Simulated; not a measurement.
# MoS2: spectra, masses and deformation potentials

What do the bands imply for light and for carriers? Levels are solved on a fine mesh after the ground state. Runs: cell and atoms relaxed (PAW); reference run (PAW); unstrained (PAW); all lengths changed by -0.5 % (PAW); all lengths changed by +0.5 % (PAW); z strained by -0.5 %, x and y held (PAW); z strained by +0.5 %, x and y held (PAW); equal xy, yz and zx engineering shears of -0.5 % (PAW); equal xy, yz and zx engineering shears of +0.5 % (PAW).

Computed with an electronic-structure code (DFT LDA, frozen-core PAW, scalar-relativistic unless said, unless a step's input says otherwise).

1 further run of the same task is left out (it didn't finish).

## (1) Starting point

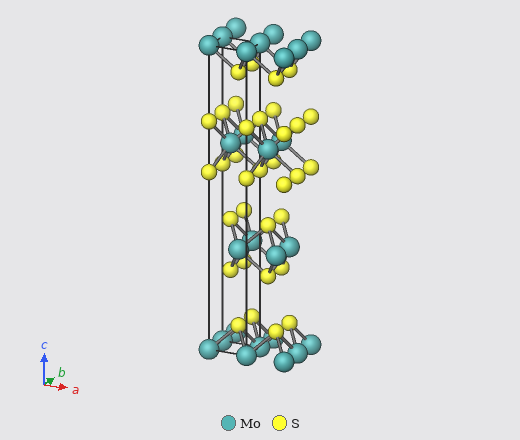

The starting structure, seen slightly off an axis (molybdenum teal, sulfur yellow). 2×2×1 cells are drawn. Atoms on the faces are drawn again on the opposite ones. The cell drawn here is the conventional one.

As a file:

```
CELL_PARAMETERS angstrom
1.58000 0.91221 6.15000
-1.58000 0.91221 6.15000
0.00000 -1.82443 6.15000
ATOMIC_POSITIONS crystal
Mo 0.00000 0.00000 0.00000
S 0.25000 0.25000 0.25000
S 0.41700 0.41700 0.41700
```

Cartesian axes are those of the input's lattice vectors. The structure goes back to a database entry.

## (2) Cell and atoms relaxed, PAW

Contents of input.yaml:

```yaml
crystal:
  lattice:
    - [1.57999999999, 0.91221342531, 6.15]
    - [-1.57999999999, 0.91221342531, 6.15]
    - [0.0, -1.82442685062, 6.15]
  atoms:
    - { symbol: Mo, position: [0.0, 0.0, 0.0] }
    - { symbol: S, position: [0.25, 0.25, 0.25] }
    - { symbol: S, position: [0.417, 0.417, 0.417] }
kpoints:
  mp_grid: { grid: [12, 12, 12] }
scf:
  occupations: { method: fermi_dirac, width: 0.1 }
hamiltonian:
  xc: lda
  pseudopotentials: { kind: paw }
relax:
  f_tol: 0.002
  max_steps: 80
  cell: {}
output:
  forces: true
  stress: true
```

Launch:

```bash
$ dft run input.yaml --threads 2 --pin off --max-ram 6144MiB --backend cpu --events-out ev --progress --plain --runs-dir out
```

Log (excerpt; [...] marks lines left out):

```text
[...]
Pseudopotentials: kind: paw
Pseudopotential: Mo, paw, valence charge 14, recommended cutoff 420 eV (normal), Mo.paw
Pseudopotential: S, paw, valence charge 6, recommended cutoff 420 eV (normal), S.paw
Functional definition: SPW92
[...]
Crystal: 3 atoms, lattice volume = 53.184 Å³
Basis set: ecut = 420 eV, 1011 PW (Γ), FFT grids on a1−a3, a2−a3, a3
Bands: 17, of which v1, the nominal top of the filled ones, is band 13 counted from 1 (12 counted from 0)
Symmetry: 6 space group operations
Space group: R3m (ITA 160), of the structure as read, at distance tolerance 3.8e-5 Å
k-points: 189 of 1728 (time reversal used)
[...]
relax step   2: F+E_penalty+E_count = -6584.85215997 eV  Δ(F+E_penalty+E_count) = +1.834e-2 eV  max|allowed force component| = 3.535e-1 eV/Å  Δτ_max = 0.0878 Å  P = +2.165 GPa  Ω = 49.010 Å³  energy of the carried Pulay correction = +3.552e-4 eV  (6 SCF iters, dr2 threshold 3.00e-7 eV, [...]
relax step   3: F+E_penalty+E_count = -6584.88717732 eV  Δ(F+E_penalty+E_count) = -1.667e-2 eV  max|allowed force component| = 4.730e-2 eV/Å  Δτ_max = 0.0358 Å  P = -0.624 GPa  Ω = 51.410 Å³  energy of the carried Pulay correction = +1.475e-4 eV  (9 SCF iters, accepted)
[...]
SCF iter   2: F=—  HF=-6584.888461 eV  |F-HF|=—  |Δ(HF+E_count)|=   2.87e-4  Δρ=6.89e-4  dr2=3.13e-4  ethr=4.13e-6  ⟨swp⟩=2.0  Hψ=4588  notcnv=0
```

## (3) More of the same log: cell and atoms relaxed by PAW

The log, continued:

```text
SCF iter   3: F=—  HF=-6584.888419 eV  |F-HF|=—  |Δ(HF+E_count)|=   4.26e-5  Δρ=3.31e-4  dr2=4.37e-5  ethr=1.21e-6  ⟨swp⟩=2.4  Hψ=4429  notcnv=0
SCF iter   4: F=—  HF=-6584.888412 eV  |F-HF|=—  |Δ(HF+E_count)|=   7.11e-6  Δρ=3.46e-5  dr2=7.33e-7  ethr=1.68e-7  ⟨swp⟩=2.0  Hψ=4914  notcnv=0
iter 5 did not close the SCF: its close was put off for the readings that it lacked (scf_convergence_deferred on its scf_iter line)
SCF iter   5: F=-6584.888411 eV  HF=-6584.888411 eV  |F-HF|=7.90e-9  |Δ(HF+E_count)|=   1.04e-7  Δρ=6.22e-6  dr2=1.41e-8  ethr=2.82e-9  ⟨swp⟩=2.5  Hψ=4401  notcnv=0
SCF iter   6: F=-6584.888411 eV  HF=-6584.888411 eV  |F-HF|=1.55e-11  |Δ(HF+E_count)|=  1.76e-10  Δρ=1.39e-6  dr2=3.25e-10  ethr=5.41e-11  ⟨swp⟩=1.5  Hψ=9802  notcnv=0
SCF 4 converged in 6 iterations: F = -6584.888411 eV  dr2 = 3.25e-10
relax step   4: F+E_penalty+E_count = -6584.88841145 eV  Δ(F+E_penalty+E_count) = -1.234e-3 eV  max|allowed force component| = 1.921e-2 eV/Å  Δτ_max = 0.0168 Å  P = -0.007 GPa  Ω = 50.728 Å³  energy of the carried Pulay correction = +2.055e-4 eV  (6 SCF iters, dr2 threshold 3.00e-7 eV, accepted)
Crystal: 3 atoms, lattice volume = 50.697 Å³
iter 1 solved again at ethr=1.23e-7 eV; its pass at ethr=3.10e-3 eV (dr2=3.20e-5 eV) is discarded
SCF iter   1: F=—  HF=-6584.888481 eV  |F-HF|=—  |Δ(HF+E_count)|=         —  Δρ=1.77e-4  dr2=2.74e-5  ethr=1.23e-7  ⟨swp⟩=3.0  Hψ=19061  notcnv=0
preconditioner: auto → none  [insulator: Δε(μ)=0.736 eV  Ē_g=8.319 eV  σ=0.100 eV  W_gap=0.93  n_scr=16 (ndim 8)  ℏωp=22.1 eV  f_vac=0.005  D(μ)=0.01/eV (n_scr^D=0)  ε∞_Penn≈8.1]
SCF iter   2: F=—  HF=-6584.888477 eV  |F-HF|=—  |Δ(HF+E_count)|=   4.02e-6  Δρ=7.94e-5  dr2=3.45e-6  ethr=1.05e-7  ⟨swp⟩=1.3  Hψ=3553  notcnv=0
SCF iter   3: F=—  HF=-6584.888477 eV  |F-HF|=—  |Δ(HF+E_count)|=   5.43e-7  Δρ=2.34e-5  dr2=8.29e-7  ethr=1.33e-8  ⟨swp⟩=2.1  Hψ=4588  notcnv=0
iter 4 did not close the SCF: its close was put off for the readings that it lacked (scf_convergence_deferred on its scf_iter line)
SCF iter   4: F=-6584.888477 eV  HF=-6584.888477 eV  |F-HF|=4.21e-9  |Δ(HF+E_count)|=   1.57e-7  Δρ=5.80e-6  dr2=1.06e-8  ethr=3.19e-9  ⟨swp⟩=2.0  Hψ=4526  notcnv=0
iter 5 did not close the SCF: its close was put off for the readings that it lacked (scf_convergence_deferred on its scf_iter line)
SCF iter   5: F=-6584.888477 eV  HF=-6584.888477 eV  |F-HF|=1.04e-10  |Δ(HF+E_count)|=   1.26e-9  Δρ=1.00e-6  dr2=3.13e-10  ethr=4.07e-11  ⟨swp⟩=2.5  Hψ=4653  notcnv=0
SCF iter   6: F=-6584.888477 eV  HF=-6584.888477 eV  |F-HF|=1.82e-12  |Δ(HF+E_count)|=  3.00e-11  Δρ=1.76e-7  dr2=4.87e-12  ethr=1.20e-12  ⟨swp⟩=1.1  Hψ=8676  notcnv=0
SCF 5 converged in 6 iterations: F = -6584.888477 eV  dr2 = 4.87e-12
relax step   5: F+E_penalty+E_count = -6584.88847669 eV  Δ(F+E_penalty+E_count) = -6.524e-5 eV  max|allowed force component| = 3.921e-3 eV/Å  Δτ_max = 0.0011 Å  P = +0.011 GPa  Ω = 50.697 Å³  energy of the carried Pulay correction = +2.082e-4 eV  (6 SCF iters, dr2 threshold 1.32e-7 eV, accepted)
Crystal: 3 atoms, lattice volume = 50.706 Å³
iter 1 solved again at ethr=6.75e-9 eV; its pass at ethr=3.10e-3 eV (dr2=1.75e-6 eV) is discarded
SCF iter   1: F=—  HF=-6584.888479 eV  |F-HF|=—  |Δ(HF+E_count)|=         —  Δρ=2.88e-5  dr2=1.69e-6  ethr=6.75e-9  ⟨swp⟩=2.3  Hψ=18424  notcnv=0
preconditioner: auto → none  [insulator: Δε(μ)=0.735 eV  Ē_g=8.317 eV  σ=0.100 eV  W_gap=0.92  n_scr=16 (ndim 8)  ℏωp=22.1 eV  f_vac=0.006  D(μ)=0.01/eV (n_scr^D=0)  ε∞_Penn≈8.1]
SCF iter   2: F=—  HF=-6584.888479 eV  |F-HF|=—  |Δ(HF+E_count)|=   3.07e-7  Δρ=1.28e-5  dr2=9.01e-8  ethr=6.50e-9  ⟨swp⟩=2.0  Hψ=4536  notcnv=0
SCF iter   3: F=—  HF=-6584.888479 eV  |F-HF|=—  |Δ(HF+E_count)|=   2.65e-8  Δρ=5.48e-6  dr2=1.52e-8  ethr=3.47e-10  ⟨swp⟩=2.0  Hψ=4679  notcnv=0
SCF iter   4: F=—  HF=-6584.888479 eV  |F-HF|=—  |Δ(HF+E_count)|=   2.10e-9  Δρ=1.78e-6  dr2=1.20e-9  ethr=5.84e-11  ⟨swp⟩=1.0  Hψ=3220  notcnv=0
iter 5 did not close the SCF: its close was put off for the readings that it lacked (scf_convergence_deferred on its scf_iter line)
SCF iter   5: F=-6584.888479 eV  HF=-6584.888479 eV  |F-HF|=8.19e-12  |Δ(HF+E_count)|=  1.23e-10  Δρ=2.75e-7  dr2=1.94e-11  ethr=4.62e-12  ⟨swp⟩=2.2  Hψ=4467  notcnv=0
SCF iter   6: F=-6584.888479 eV  HF=-6584.888479 eV  |F-HF|=9.09e-13  |Δ(HF+E_count)|=  2.73e-12  Δρ=3.00e-8  dr2=1.43e-13  ethr=1.00e-12  ⟨swp⟩=2.3  Hψ=9563  notcnv=0
SCF 6 converged in 6 iterations: F = -6584.888479 eV  dr2 = 1.43e-13
relax step   6: F+E_penalty+E_count = -6584.88847890 eV  Δ(F+E_penalty+E_count) = -2.208e-6 eV  max|allowed force component| = 3.597e-5 eV/Å  Δτ_max = 0.0002 Å  P = +0.001 GPa  Ω = 50.706 Å³  energy of the carried Pulay correction = +2.074e-4 eV  (6 SCF iters, dr2 threshold 9.61e-10 eV, accepted)
Initial wavefunctions: pseudopotential atomic-orbital guess (no wavefunctions were taken with the density)
iter 1 solved again at ethr=2.20e-7 eV; its pass at ethr=3.10e-3 eV (dr2=5.72e-5 eV) is discarded
SCF iter   1: F=—  HF=-6584.888300 eV  |F-HF|=—  |Δ(HF+E_count)|=         —  Δρ=3.27e-5  dr2=5.51e-8  ethr=2.20e-7  ⟨swp⟩=3.1  Hψ=26291  notcnv=0
SCF iter   2: F=—  HF=-6584.888300 eV  |F-HF|=—  |Δ(HF+E_count)|=   6.65e-7  Δρ=1.62e-5  dr2=1.38e-8  ethr=2.12e-10  ⟨swp⟩=2.1  Hψ=5462  notcnv=0
SCF iter   3: F=—  HF=-6584.888300 eV  |F-HF|=—  |Δ(HF+E_count)|=   1.84e-8  Δρ=1.90e-6  dr2=5.30e-9  ethr=5.30e-11  ⟨swp⟩=2.0  Hψ=4536  notcnv=0
SCF iter   4: F=—  HF=-6584.888300 eV  |F-HF|=—  |Δ(HF+E_count)|=   1.40e-9  Δρ=3.88e-7  dr2=6.14e-11  ethr=2.04e-11  ⟨swp⟩=2.0  Hψ=4536  notcnv=0
iter 5 did not close the SCF: its close was put off for the readings that it lacked (scf_convergence_deferred on its scf_iter line)
SCF iter   5: F=-6584.888300 eV  HF=-6584.888300 eV  |F-HF|=1.82e-12  |Δ(HF+E_count)|=  8.19e-12  Δρ=9.53e-8  dr2=3.16e-12  ethr=1.00e-12  ⟨swp⟩=2.3  Hψ=4616  notcnv=0
SCF iter   6: F=-6584.888300 eV  HF=-6584.888300 eV  |F-HF|=0.00e0  |Δ(HF+E_count)|=    0.00e0  Δρ=1.68e-8  dr2=4.88e-14  ethr=1.00e-12  ⟨swp⟩=4.0  Hψ=13551  notcnv=0
SCF 7 converged in 6 iterations: F = -6584.888300 eV  dr2 = 4.88e-14
relax step   7: F+E_penalty+E_count = -6584.88830050 eV  Δ(F+E_penalty+E_count) = +1.784e-4 eV  max|allowed force component| = 5.850e-5 eV/Å  Δτ_max = 0.0000 Å  P = -0.001 GPa  Ω = 50.706 Å³  stress off target by 2.29e-3 GPa  SCF on the basis re-selected at this cell (its energy is not comparable with the rows above)  (6 SCF iters)
basis re-selected at this cell: Δ(F+E_penalty+E_count) = +1.784e-4 eV, ΔP = -0.002 GPa vs the last step (what re-selecting the basis moved, of the pressure what is left beyond the Pulay correction that the steps carried, after the strain that the cell walked since its last selection, with what the two solves' SCF thresholds leave and, on support functions, any second-order correction that the steps lacked; it is no measure of the basis error at this ecutwfc). This SCF's stress stands 2.29e-3 GPa from its target on what of the cell is left free (relax.cell.stress_tol is 5.00e-2 GPa) and its largest allowed force component is 5.85e-5 eV/Å (relax.f_tol is 2.00e-3 eV/Å): within both
SCF converged after 6 iterations
Free energy (F): -6584.888300 eV
Harris-Foulkes:  -6584.888300 eV  (|F-HF|=0.00e0)
Internal energy: -6584.887751 eV  (E = F + TS)
E sigma→0 (E₀):  -6584.888026 eV
Entropy (-TS):   -0.000550 eV (-0.183 meV/atom)
Fermi energy:    11.975406 eV
--- Per-component energies (eV) ---
  E_band       = -139.520063
  E_kinetic    = 659.790218
  E_local      = -1869.952686  (includes V_loc(G=0)·N_el)
  E_nonlocal   = 206.438581
  E_hartree    = 714.611750
  E_xc         = -377.004088
  E_vxc        = -406.815822  (∫ρ·V_xc dr)
  E_paw        = -4226.889589  (= ΣΔE_a)
  E_vpaw       = -158.203871  (= ΣTr[D̂ρ^β])
  E_aug_tail   = 0.000021  (compensation charges beyond the density's cutoff)
  E_ewald      = -1692.661168
  E_core_change = 0.779211  (= ΣΔE_core)
  E_smearing   = -0.000550  (= −TS)
  E_closure    = 0.000000  (closes the sum)
  Σ components = -6584.888300   (vs F -6584.888300, Δ=0.00e0)
--- Forces (eV/Å), atoms counted from 1 ---
  atom   1  Mo    -0.00000000    -0.00000000    -0.00001589
  atom   2  S      0.00000000    -0.00000000    -0.00004279
  atom   3  S     -0.00000000     0.00000000     0.00005841
  max |Σ_I F_I| component: 2.71e-7 eV/Å
--- Stress (GPa, compression-positive) ---
       -0.000784       0.000000       0.000000
        0.000000      -0.000784      -0.000000
        0.000000      -0.000000      -0.002289
  P = ⅓ Tr σ = -0.0013 GPa (-0.013 kbar)
--- Relaxed structure (6 steps of the walk, 5 accepted, 1 SCFs on fresh bases) ---
  F+E_penalty+E_count = -6584.88830050 eV   max|allowed force component| = 5.850e-5 eV/Å   (the final SCF, on the basis selected at the relaxed cell)
  cell:  # Å, volume = 50.7059 Å³
    - [1.5631445631289997, 0.9024819343048277, 5.990592450358599]
    - [-1.5631445631289997, 0.9024819343048277, 5.990592450358599]
    - [1.4405500506671339e-18, -1.8049638686096567, 5.990592450358599]
  atoms:
    - { symbol: Mo, position: [8.492142543978294e-5, 8.492142543978294e-5, 8.492142543978289e-5] }
    - { symbol: S, position: [0.24710195534700666, 0.24710195534700666, 0.24710195534700666] }
    - { symbol: S, position: [0.4198131232275535, 0.4198131232275535, 0.4198131232275536] }
```

Run time: 56 s. Hardware: 2 threads of Arm Neoverse V1, shared host; peak memory 0.47 GiB.

Relaxation path:

```tsv
step	energy from step 1 (eV/cell)	largest force component (eV/Å)	pressure (GPa)	volume (Å³)
1	0.0000	0.0832	-2.43	53.18
2x	0.0183	0.3535	2.16	49.01
3	-0.0167	0.0473	-0.62	51.41
4	-0.0179	0.0192	-0.01	50.73
5	-0.0180	0.0039	0.01	50.70
6	-0.0180	0.0000	0.00	50.71
7	-0.0178	0.0001	0.00	50.71
```

Step 1 is the start. Step 7 repeats the geometry before on a plane-wave basis chosen anew for that cell, so the energy can jump there without any move; the table keeps such jumps. 1 step was tried and not accepted (marked x).

| input's cell | before | after | change |
| --- | --- | --- | --- |
| a (Å) | 6.415 | 6.257 | -2.5 % |
| b (Å) | 6.415 | 6.257 | -2.5 % |
| c (Å) | 6.415 | 6.257 | -2.5 % |
| α (°) | 28.52 | 28.94 | +0.42° |
| β (°) | 28.52 | 28.94 | +0.42° |
| γ (°) | 28.52 | 28.94 | +0.42° |
| volume (Å³/atom) | 17.73 | 16.90 | -4.7 % |

The largest move, 0.05 Å, apart from the change of the cell, is shared by several atoms, S2 among them.

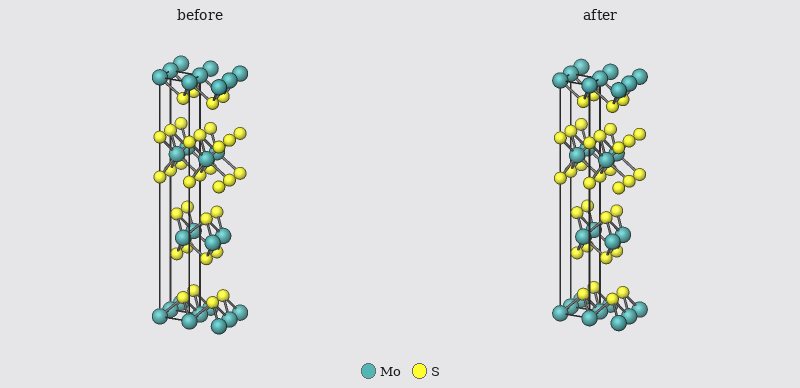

Before and after, at one scale.

[end of part 1 of 3]
